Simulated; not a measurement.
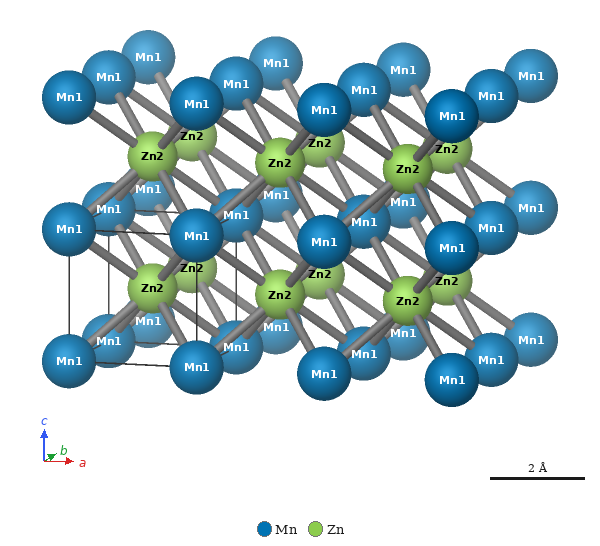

The structure as given in the input (ball-and-stick view of the cell of the calculation, repeated 3 × 2 × 2, seen slightly off an axis; atoms are numbered from 1 in the order of the input). An atom can appear more than once, as a periodic image.

# Run report: MnZn, geometry relaxation (part 1 of 2)

MnZn (2 atoms in the cell), computed with DFT LDA, scalar-relativistic, plane waves, PAW, spin-polarised.

The structure derives from an entry of the Crystallography Open Database. It belongs to a series of runs on one base structure; here: relaxed at 15 GPa. Figures and captions count atoms from 1; the log counts them from 0 in places.

### Input file
```yaml
crystal:
  lattice:
    - [2.8647126344, 0.0, 0.0]
    - [0.0, 2.8647126344, 0.0]
    - [0.0, 0.0, 2.8647126344]
  atoms:
    - { symbol: Mn, position: [0.0, 0.0, 0.0], spin: 2.76 }
    - { symbol: Zn, position: [0.5, 0.5, 0.5] }
basis:
  ecutwfc: 420
kpoints:
  mp_grid: { grid: [14, 14, 14] }
hamiltonian:
  xc: lda
scf:
  occupations: { method: gaussian, width: 0.2 }
output:
  forces: true
  stress: true
  eigenvalues: true
  populations: true
magnetization:
  spin_polarized: true
relax:
  adjacent_minimum: "off"
  f_tol: 0.001
  max_steps: 60
  cell: { stress_tol: 0.02, p_target: 15.0 }
```

Machine: 1 thread of Arm Neoverse V1, 24 GiB of memory available, shared host.

Command:
```bash
dft run input.yaml --threads 1 --pin off --max-ram 3072MiB --backend cpu --events-out ev --progress --plain --runs-dir out
```

### Output
```
Engine: dft, aarch64-unknown-linux-gnu
Pseudopotentials: kind: paw
Pseudopotential: Mn, paw, valence charge 15, recommended cutoff 420 eV (normal), Mn.paw
Pseudopotential: Zn, paw, valence charge 12, recommended cutoff 420 eV (normal), Zn.paw
Functional definition: SPW92
  exchange = slater_x
  correlation = pw_c
Crystal: 2 atoms, lattice volume = 23.509 Å³
Basis set: ecut = 420 eV, 461 PW (Γ)
Bands: 19, of which v1, the nominal top of the filled ones, is band 14 counted from 1 (13 counted from 0)
Symmetry: 48 space group operations
Space group: Pm-3m (ITA 221), of the structure as read, at distance tolerance 2.9e-5 Å
Magnetic group: BNS 221.92 (UNI 1594), of the structure as read, at distance tolerance 2.9e-5 Å
k-points: 120 of 2744
Non-local potential: Mn, projectors of the file, l = 0: 3, l = 1: 2, l = 2: 3, l = 3: 1
Non-local potential: Zn, projectors of the file, l = 0: 2, l = 1: 2, l = 2: 3, l = 3: 1
PAW form: soft (Blöchl's): semilocal exchange-correlation on the pseudo side does not see the compensation charge
PAW frozen core: Mn, regenerated for the run's functional, and the local potential with it (the file was generated under x = pbe(κ = 0.804, μ = 0.2195149727645171), c = pbe(β = 0.06672455060314922))
PAW frozen core: Zn, regenerated for the run's functional, and the local potential with it (the file was generated under x = pbe(κ = 0.804, μ = 0.2195149727645171), c = pbe(β = 0.06672455060314922))
PAW one-centre angular grid: Mn, 590 points (default); XC on 64 Gauss nodes
PAW one-centre angular grid: Zn, 590 points (default); XC on 64 Gauss nodes
Initial density: superposition of atomic densities (chi_scale 0.1, normalization cell)
Starting moments: Σ|m| = 2.76 μB on 1 of 2 sites
Initial wavefunctions: pseudopotential atomic-orbital guess
Functional: x = slater, c = lda
SCF iter   1: F=—  HF=-7086.991157 eV  |F-HF|=—  |Δ(HF+E_count)|=         —  Δρ=6.13e-2 (↑4.89e-2 ↓6.13e-2)  dr2=1.93e0  dr2_m=5.24e-2  M=2.597 μB ∫|m|=2.683 μB  β_m=0.30  ethr=3.10e-3  ⟨swp⟩=4.8  Hψ=18432  notcnv=0
Mixer restart at iter 1: flushing history
preconditioner: auto → none  [metal: Δε(μ)=0.011 eV  Ē_g=10.262 eV  σ=0.200 eV  W_gap=0.03  n_scr=6 (ndim 8)  ℏωp=33.4 eV  f_vac=0.000  D(μ)=1.32/eV (n_scr^D=18)  sad-step TF]
SCF iter   2: F=—  HF=-7086.623298 eV  |F-HF|=—  |Δ(HF+E_count)|=   3.68e-1  Δρ=2.73e-2 (↑1.99e-2 ↓2.73e-2)  dr2=4.41e-1  dr2_m=3.01e-2  M=2.628 μB ∫|m|=2.731 μB  β_m=0.37  ethr=3.10e-3  ⟨swp⟩=2.1  Hψ=9777  notcnv=0  defer=153
SCF iter   3: F=—  HF=-7086.913433 eV  |F-HF|=—  |Δ(HF+E_count)|=   2.90e-1  Δρ=9.46e-3 (↑8.87e-3 ↓9.46e-3)  dr2=4.29e-2  dr2_m=8.27e-3  M=2.622 μB ∫|m|=2.739 μB  β_m=0.50  ethr=1.63e-3  ⟨swp⟩=2.1  Hψ=7726  notcnv=0  defer=153
SCF iter   4: F=—  HF=-7087.106242 eV  |F-HF|=—  |Δ(HF+E_count)|=         —  Δρ=1.72e-2 (↑1.72e-2 ↓4.84e-3)  dr2=1.02e-1  dr2_m=9.79e-3  M=2.652 μB ∫|m|=2.793 μB  β_m=0.50  ethr=1.59e-4  ⟨swp⟩=2.1  Hψ=8520  notcnv=0  defer=147
Mixer restart at iter 4: flushing history
SCF iter   5: F=—  HF=-7087.200583 eV  |F-HF|=—  |Δ(HF+E_count)|=   9.43e-2  Δρ=1.76e-2 (↑1.76e-2 ↓6.87e-3)  dr2=9.50e-2  dr2_m=9.19e-3  M=2.575 μB ∫|m|=2.703 μB  β_m=0.38  ethr=1.59e-4  ⟨swp⟩=2.3  Hψ=9098  notcnv=0  defer=150
SCF iter   6: F=—  HF=-7087.158804 eV  |F-HF|=—  |Δ(HF+E_count)|=   4.18e-2  Δρ=3.34e-3 (↑3.34e-3 ↓1.32e-3)  dr2=4.34e-3  dr2_m=3.43e-4  M=2.621 μB ∫|m|=2.760 μB  β_m=0.62  ethr=1.59e-4  ⟨swp⟩=3.0  Hψ=10843  notcnv=0  defer=148
SCF iter   7: F=—  HF=-7087.179007 eV  |F-HF|=—  |Δ(HF+E_count)|=   2.02e-2  Δρ=9.96e-4 (↑6.70e-4 ↓9.96e-4)  dr2=2.64e-4  dr2_m=5.33e-5  M=2.609 μB ∫|m|=2.750 μB  β_m=0.62  ethr=1.61e-5  ⟨swp⟩=2.0  Hψ=7385  notcnv=0  defer=148
SCF iter   8: F=—  HF=-7087.179270 eV  |F-HF|=—  |Δ(HF+E_count)|=   2.63e-4  Δρ=1.73e-3 (↑1.73e-3 ↓5.18e-4)  dr2=4.71e-4  dr2_m=1.85e-4  M=2.603 μB ∫|m|=2.744 μB  β_m=0.62  ethr=9.80e-7  ⟨swp⟩=2.0  Hψ=9289  notcnv=0  defer=148
SCF iter   9: F=—  HF=-7087.179197 eV  |F-HF|=—  |Δ(HF+E_count)|=   7.24e-5  Δρ=2.57e-4 (↑2.57e-4 ↓2.05e-4)  dr2=8.50e-6  dr2_m=7.66e-6  M=2.606 μB ∫|m|=2.747 μB  β_m=0.68  ethr=9.80e-7  ⟨swp⟩=2.0  Hψ=7396  notcnv=0  defer=148
SCF iter  10: F=—  HF=-7087.179210 eV  |F-HF|=—  |Δ(HF+E_count)|=   1.22e-5  Δρ=3.53e-5 (↑1.76e-5 ↓3.53e-5)  dr2=9.60e-8  dr2_m=1.36e-7  M=2.606 μB ∫|m|=2.747 μB  β_m=0.80  ethr=3.15e-8  ⟨swp⟩=2.0  Hψ=6532  notcnv=0  defer=148
SCF iter  11: F=—  HF=-7087.179210 eV  |F-HF|=—  |Δ(HF+E_count)|=   3.63e-7  Δρ=4.72e-6 (↑4.72e-6 ↓2.19e-6)  dr2=4.06e-9  dr2_m=1.68e-9  M=2.606 μB ∫|m|=2.747 μB  β_m=0.90  ethr=3.56e-10  ⟨swp⟩=2.0  Hψ=7327  notcnv=0  defer=148
SCF iter  12: F=-7087.179210 eV  HF=-7087.179210 eV  |F-HF|=3.25e-9  |Δ(HF+E_count)|=  2.50e-10  Δρ=2.31e-6 (↑2.31e-6 ↓1.60e-6)  dr2=3.43e-9  dr2_m=4.21e-11  M=2.606 μB ∫|m|=2.747 μB  ethr=1.50e-11  ⟨swp⟩=4.8  Hψ=15574  notcnv=0
SCF 1 converged in 12 iterations: F = -7087.179210 eV  dr2 = 3.43e-9
  greatest PAW one-centre occupation: 1.002 electrons in one spin orbital (limit 2), on the Mn atom at site 0 (counted from 0), in its partial waves of l = 1
relax step   1: F+E_penalty+E_count = -7087.17921003 eV  Δ(F+E_penalty+E_count) = +0.000e0 eV  max|allowed force component| = 1.223e-29 eV/Å  Δτ_max = 0.0000 Å  P = +4.985 GPa  Ω = 23.509 Å³  (12 SCF iters, dr2 threshold 1.00e-7 eV, accepted)
Crystal: 2 atoms, lattice volume = 22.710 Å³
Initial density: handed on by an earlier stage of this run
Starting moments: Σ|m| = 2.76 μB on 1 of 2 sites; this step starts from the density that it was given
Initial wavefunctions: those handed on with the density
iter 1 solved again at ethr=3.52e-5 eV; its pass at ethr=3.10e-3 eV (dr2=9.52e-3 eV) is discarded
SCF iter   1: F=—  HF=-7087.142142 eV  |F-HF|=—  |Δ(HF+E_count)|=         —  Δρ=1.06e-2 (↑1.06e-2 ↓5.97e-3)  dr2=9.80e-3  dr2_m=1.22e-2  M=2.524 μB ∫|m|=2.647 μB  β_m=0.30  ethr=3.52e-5  ⟨swp⟩=1.0  Hψ=23881  notcnv=0
preconditioner: auto → none  [metal: Δε(μ)=0.007 eV  Ē_g=11.291 eV  σ=0.200 eV  W_gap=0.02  n_scr=6 (ndim 8)  ℏωp=34.0 eV  f_vac=0.000  D(μ)=1.45/eV (n_scr^D=18)]
SCF iter   2: F=—  HF=-7087.136739 eV  |F-HF|=—  |Δ(HF+E_count)|=   5.40e-3  Δρ=4.31e-3 (↑3.01e-3 ↓4.31e-3)  dr2=9.92e-4  dr2_m=2.65e-3  M=2.540 μB ∫|m|=2.665 μB  β_m=0.36  ethr=3.52e-5  ⟨swp⟩=2.1  Hψ=6688  notcnv=0
SCF iter   3: F=—  HF=-7087.138318 eV  |F-HF|=—  |Δ(HF+E_count)|=   1.58e-3  Δρ=3.79e-3 (↑3.79e-3 ↓2.40e-3)  dr2=3.61e-4  dr2_m=1.97e-3  M=2.531 μB ∫|m|=2.655 μB  β_m=0.44  ethr=3.68e-6  ⟨swp⟩=2.0  Hψ=7500  notcnv=0
SCF iter   4: F=—  HF=-7087.138511 eV  |F-HF|=—  |Δ(HF+E_count)|=   1.93e-4  Δρ=1.15e-3 (↑4.97e-4 ↓1.15e-3)  dr2=4.37e-4  dr2_m=4.84e-5  M=2.533 μB ∫|m|=2.658 μB  β_m=0.39  ethr=1.34e-6  ⟨swp⟩=2.1  Hψ=6679  notcnv=0
SCF iter   5: F=—  HF=-7087.138576 eV  |F-HF|=—  |Δ(HF+E_count)|=   6.51e-5  Δρ=3.09e-4 (↑2.85e-4 ↓3.09e-4)  dr2=2.66e-5  dr2_m=8.91e-6  M=2.530 μB ∫|m|=2.654 μB  β_m=0.61  ethr=1.34e-6  ⟨swp⟩=2.0  Hψ=6802  notcnv=0
SCF iter   6: F=—  HF=-7087.138574 eV  |F-HF|=—  |Δ(HF+E_count)|=   1.84e-6  Δρ=2.85e-5 (↑2.85e-5 ↓2.39e-5)  dr2=3.37e-7  dr2_m=3.96e-8  M=2.529 μB ∫|m|=2.653 μB  β_m=0.81  ethr=9.86e-8  ⟨swp⟩=2.4  Hψ=7540  notcnv=0
SCF iter   7: F=—  HF=-7087.138574 eV  |F-HF|=—  |Δ(HF+E_count)|=   9.26e-8  Δρ=9.59e-6 (↑9.59e-6 ↓5.17e-6)  dr2=1.80e-8  dr2_m=3.53e-9  M=2.529 μB ∫|m|=2.653 μB  β_m=0.90  ethr=1.25e-9  ⟨swp⟩=2.8  Hψ=7416  notcnv=0
SCF iter   8: F=-7087.138574 eV  HF=-7087.138574 eV  |F-HF|=8.14e-9  |Δ(HF+E_count)|=   1.50e-8  Δρ=5.60e-6 (↑5.60e-6 ↓1.81e-6)  dr2=9.12e-9  dr2_m=7.79e-10  M=2.529 μB ∫|m|=2.653 μB  ethr=6.68e-11  ⟨swp⟩=2.4  Hψ=14664  notcnv=0
SCF 2 converged in 8 iterations: F = -7087.138574 eV  dr2 = 9.12e-9
relax step   2: F+E_penalty+E_count = -7087.13857441 eV  Δ(F+E_penalty+E_count) = +4.064e-2 eV  max|allowed force component| = 2.104e-30 eV/Å  Δτ_max = 0.0000 Å  P = +11.666 GPa  Ω = 22.710 Å³  energy of the carried Pulay correction = +4.632e-4 eV  (8 SCF iters, dr2 threshold 2.00e-7 eV, accepted)
Crystal: 2 atoms, lattice volume = 22.331 Å³
iter 1 solved again at ethr=1.48e-5 eV; its pass at ethr=3.10e-3 eV (dr2=3.99e-3 eV) is discarded
SCF iter   1: F=—  HF=-7087.107838 eV  |F-HF|=—  |Δ(HF+E_count)|=         —  Δρ=6.50e-3 (↑6.50e-3 ↓2.89e-3)  dr2=3.89e-3  dr2_m=3.93e-3  M=2.482 μB ∫|m|=2.598 μB  β_m=0.65  ethr=1.48e-5  ⟨swp⟩=1.0  Hψ=23861  notcnv=0
preconditioner: auto → none  [metal: Δε(μ)=0.005 eV  Ē_g=11.437 eV  σ=0.200 eV  W_gap=0.01  n_scr=6 (ndim 8)  ℏωp=34.3 eV  f_vac=0.000  D(μ)=1.49/eV (n_scr^D=18)]
SCF iter   2: F=—  HF=-7087.107167 eV  |F-HF|=—  |Δ(HF+E_count)|=   6.71e-4  Δρ=4.12e-3 (↑4.12e-3 ↓1.73e-3)  dr2=5.12e-3  dr2_m=3.29e-4  M=2.507 μB ∫|m|=2.626 μB  β_m=0.35  ethr=1.44e-5  ⟨swp⟩=2.0  Hψ=8519  notcnv=0
SCF iter   3: F=—  HF=-7087.106143 eV  |F-HF|=—  |Δ(HF+E_count)|=   1.02e-3  Δρ=1.42e-3 (↑1.42e-3 ↓1.29e-3)  dr2=1.61e-5  dr2_m=3.71e-4  M=2.491 μB ∫|m|=2.608 μB  β_m=0.52  ethr=1.44e-5  ⟨swp⟩=2.1  Hψ=7666  notcnv=0
SCF iter   4: F=—  HF=-7087.106707 eV  |F-HF|=—  |Δ(HF+E_count)|=   5.64e-4  Δρ=6.57e-4 (↑3.01e-4 ↓6.57e-4)  dr2=1.47e-4  dr2_m=1.61e-5  M=2.490 μB ∫|m|=2.606 μB  β_m=0.46  ethr=5.97e-8  ⟨swp⟩=2.6  Hψ=8331  notcnv=0
SCF iter   5: F=—  HF=-7087.106884 eV  |F-HF|=—  |Δ(HF+E_count)|=   1.77e-4  Δρ=3.01e-4 (↑1.67e-4 ↓3.01e-4)  dr2=3.17e-5  dr2_m=3.75e-6  M=2.487 μB ∫|m|=2.604 μB  β_m=0.70  ethr=5.97e-8  ⟨swp⟩=2.0  Hψ=7727  notcnv=0
SCF iter   6: F=—  HF=-7087.107038 eV  |F-HF|=—  |Δ(HF+E_count)|=   1.54e-4  Δρ=5.38e-5 (↑4.15e-5 ↓5.38e-5)  dr2=7.46e-7  dr2_m=1.80e-7  M=2.484 μB ∫|m|=2.600 μB  β_m=0.78  ethr=5.97e-8  ⟨swp⟩=2.2  Hψ=7957  notcnv=0
SCF iter   7: F=—  HF=-7087.107038 eV  |F-HF|=—  |Δ(HF+E_count)|=   1.09e-7  Δρ=1.80e-5 (↑1.80e-5 ↓1.60e-5)  dr2=1.63e-7  dr2_m=1.06e-8  M=2.484 μB ∫|m|=2.601 μB  β_m=0.89  ethr=2.76e-9  ⟨swp⟩=2.0  Hψ=7689  notcnv=0
SCF iter   8: F=-7087.107038 eV  HF=-7087.107038 eV  |F-HF|=1.32e-7  |Δ(HF+E_count)|=   3.31e-7  Δρ=1.52e-5 (↑1.52e-5 ↓1.13e-5)  dr2=1.37e-7  dr2_m=1.60e-9  M=2.484 μB ∫|m|=2.600 μB  ethr=6.04e-10  ⟨swp⟩=2.5  Hψ=16766  notcnv=0
the search or the solves at the SCF's close seem to have found levels that the self-consistency loop had missed (the run counts 1). By its estimate they hold under 1e-12 electrons; where the run keeps them, the occupations were computed again with them
SCF 3 converged in 8 iterations: F = -7087.107038 eV  dr2 = 1.37e-7
relax step   3: F+E_penalty+E_count = -7087.10703820 eV  Δ(F+E_penalty+E_count) = +3.154e-2 eV  max|allowed force component| = 1.874e-30 eV/Å  Δτ_max = 0.0000 Å  P = +15.245 GPa  Ω = 22.331 Å³  energy of the carried Pulay correction = +6.883e-4 eV  (8 SCF iters, dr2 threshold 2.00e-7 eV, accepted)
Crystal: 2 atoms, lattice volume = 22.356 Å³
iter 1 solved again at ethr=6.63e-8 eV; its pass at ethr=3.10e-3 eV (dr2=1.79e-5 eV) is discarded
SCF iter   1: F=—  HF=-7087.109378 eV  |F-HF|=—  |Δ(HF+E_count)|=         —  Δρ=4.44e-4 (↑4.44e-4 ↓1.94e-4)  dr2=1.82e-5  dr2_m=1.83e-5  M=2.487 μB ∫|m|=2.604 μB  β_m=0.65  ethr=6.63e-8  ⟨swp⟩=2.2  Hψ=22622  notcnv=0
preconditioner: auto → none  [metal: Δε(μ)=0.002 eV  Ē_g=11.453 eV  σ=0.200 eV  W_gap=0.01  n_scr=6 (ndim 8)  ℏωp=34.2 eV  f_vac=0.000  D(μ)=1.50/eV (n_scr^D=18)]
SCF iter   2: F=—  HF=-7087.109374 eV  |F-HF|=—  |Δ(HF+E_count)|=   3.19e-6  Δρ=2.86e-4 (↑2.86e-4 ↓1.16e-4)  dr2=2.45e-5  dr2_m=1.63e-6  M=2.485 μB ∫|m|=2.602 μB  β_m=0.35  ethr=6.63e-8  ⟨swp⟩=2.0  Hψ=7863  notcnv=0
SCF iter   3: F=—  HF=-7087.109369 eV  |F-HF|=—  |Δ(HF+E_count)|=   4.89e-6  Δρ=9.85e-5 (↑9.85e-5 ↓8.79e-5)  dr2=7.96e-8  dr2_m=1.76e-6  M=2.487 μB ∫|m|=2.603 μB  β_m=0.51  ethr=6.63e-8  ⟨swp⟩=2.0  Hψ=7407  notcnv=0
SCF iter   4: F=—  HF=-7087.109372 eV  |F-HF|=—  |Δ(HF+E_count)|=   2.35e-6  Δρ=4.51e-5 (↑2.10e-5 ↓4.51e-5)  dr2=6.51e-7  dr2_m=8.55e-8  M=2.487 μB ∫|m|=2.603 μB  β_m=0.45  ethr=2.95e-10  ⟨swp⟩=2.6  Hψ=8417  notcnv=0
SCF iter   5: F=—  HF=-7087.109373 eV  |F-HF|=—  |Δ(HF+E_count)|=   7.65e-7  Δρ=1.99e-5 (↑1.11e-5 ↓1.99e-5)  dr2=1.43e-7  dr2_m=1.58e-8  M=2.487 μB ∫|m|=2.604 μB  β_m=0.70  ethr=2.95e-10  ⟨swp⟩=2.0  Hψ=7685  notcnv=0
SCF iter   6: F=-7087.109373 eV  HF=-7087.109373 eV  |F-HF|=7.03e-9  |Δ(HF+E_count)|=   6.57e-7  Δρ=4.23e-6 (↑4.23e-6 ↓3.97e-6)  dr2=9.95e-9  dr2_m=4.40e-10  M=2.487 μB ∫|m|=2.604 μB  ethr=2.95e-10  ⟨swp⟩=2.5  Hψ=17110  notcnv=0
SCF 4 converged in 6 iterations: F = -7087.109373 eV  dr2 = 9.95e-9
relax step   4: F+E_penalty+E_count = -7087.10937319 eV  Δ(F+E_penalty+E_count) = -2.335e-3 eV  max|allowed force component| = 1.124e-29 eV/Å  Δτ_max = 0.0000 Å  P = +15.000 GPa  Ω = 22.356 Å³  energy of the carried Pulay correction = +6.734e-4 eV  (6 SCF iters, dr2 threshold 1.50e-7 eV, accepted)
Initial wavefunctions: pseudopotential atomic-orbital guess (no wavefunctions were taken with the density)
iter 1 solved again at ethr=5.19e-8 eV; its pass at ethr=3.10e-3 eV (dr2=1.40e-5 eV) is discarded
SCF iter   1: F=—  HF=-7087.108791 eV  |F-HF|=—  |Δ(HF+E_count)|=         —  Δρ=5.62e-5 (↑5.62e-5 ↓4.88e-5)  dr2=1.37e-6  dr2_m=5.49e-8  M=2.487 μB ∫|m|=2.604 μB  β_m=0.65  ethr=5.19e-8  ⟨swp⟩=3.1  Hψ=32857  notcnv=0
preconditioner: auto → none  [metal: Δε(μ)=0.002 eV  Ē_g=11.451 eV  σ=0.200 eV  W_gap=0.01  n_scr=6 (ndim 8)  ℏωp=34.2 eV  f_vac=0.000  D(μ)=1.50/eV (n_scr^D=18)]
SCF iter   2: F=—  HF=-7087.108789 eV  |F-HF|=—  |Δ(HF+E_count)|=   2.07e-6  Δρ=9.21e-5 (↑9.21e-5 ↓1.77e-5)  dr2=1.29e-6  dr2_m=5.06e-7  M=2.487 μB ∫|m|=2.603 μB  β_m=0.38  ethr=5.06e-9  ⟨swp⟩=2.0  Hψ=7651  notcnv=0
SCF iter   3: F=—  HF=-7087.108789 eV  |F-HF|=—  |Δ(HF+E_count)|=   2.28e-7  Δρ=1.88e-5 (↑1.37e-5 ↓1.88e-5)  dr2=6.94e-8  dr2_m=1.11e-8  M=2.487 μB ∫|m|=2.604 μB  β_m=0.47  ethr=4.78e-9  ⟨swp⟩=2.2  Hψ=6861  notcnv=0
SCF iter   4: F=—  HF=-7087.108789 eV  |F-HF|=—  |Δ(HF+E_count)|=   1.18e-7  Δρ=6.60e-6 (↑6.60e-6 ↓5.06e-6)  dr2=2.40e-8  dr2_m=1.97e-9  M=2.487 μB ∫|m|=2.604 μB  β_m=0.40  ethr=2.57e-10  ⟨swp⟩=2.5  Hψ=6743  notcnv=0
SCF iter   5: F=—  HF=-7087.108789 eV  |F-HF|=—  |Δ(HF+E_count)|=   3.28e-8  Δρ=3.92e-6 (↑3.92e-6 ↓2.57e-6)  dr2=9.87e-9  dr2_m=3.93e-10  M=2.487 μB ∫|m|=2.604 μB  β_m=0.70  ethr=8.88e-11  ⟨swp⟩=2.1  Hψ=6651  notcnv=0
SCF iter   6: F=—  HF=-7087.108789 eV  |F-HF|=—  |Δ(HF+E_count)|=   7.59e-8  Δρ=2.59e-6 (↑1.65e-6 ↓2.59e-6)  dr2=4.01e-10  dr2_m=8.91e-10  M=2.487 μB ∫|m|=2.604 μB  β_m=0.85  ethr=3.65e-11  ⟨swp⟩=2.0  Hψ=7703  notcnv=0
SCF iter   7: F=—  HF=-7087.108789 eV  |F-HF|=—  |Δ(HF+E_count)|=   1.07e-8  Δρ=2.71e-6 (↑2.71e-6 ↓5.79e-7)  dr2=7.64e-10  dr2_m=4.74e-10  M=2.487 μB ∫|m|=2.604 μB  β_m=0.89  ethr=1.48e-12  ⟨swp⟩=2.8  Hψ=8336  notcnv=0
SCF iter   8: F=—  HF=-7087.108789 eV  |F-HF|=—  |Δ(HF+E_count)|=  7.73e-11  Δρ=3.75e-7 (↑3.75e-7 ↓1.28e-7)  dr2=4.67e-11  dr2_m=4.12e-12  M=2.487 μB ∫|m|=2.604 μB  β_m=0.94  ethr=1.48e-12  ⟨swp⟩=2.3  Hψ=6779  notcnv=0
SCF iter   9: F=—  HF=-7087.108789 eV  |F-HF|=—  |Δ(HF+E_count)|=  3.91e-11  Δρ=1.40e-8 (↑1.40e-8 ↓9.71e-9)  dr2=3.26e-15  dr2_m=2.80e-14  M=2.487 μB ∫|m|=2.604 μB  β_m=0.97  ethr=1.00e-12  ⟨swp⟩=2.0  Hψ=5227  notcnv=0
SCF iter  10: F=-7087.108789 eV  HF=-7087.108789 eV  |F-HF|=1.82e-12  |Δ(HF+E_count)|=  3.64e-12  Δρ=1.57e-9 (↑1.41e-9 ↓1.57e-9)  dr2=1.29e-15  dr2_m=1.19e-17  M=2.487 μB ∫|m|=2.604 μB  ethr=1.00e-12  ⟨swp⟩=3.5  Hψ=16907  notcnv=0
SCF 5 converged in 10 iterations: F = -7087.108789 eV  dr2 = 1.29e-15
```

Run time: the LDA cell relaxation behind this (2 atoms in its input) took 54 s on one thread of Arm Neoverse V1. The machine was shared, and the program was a development build.
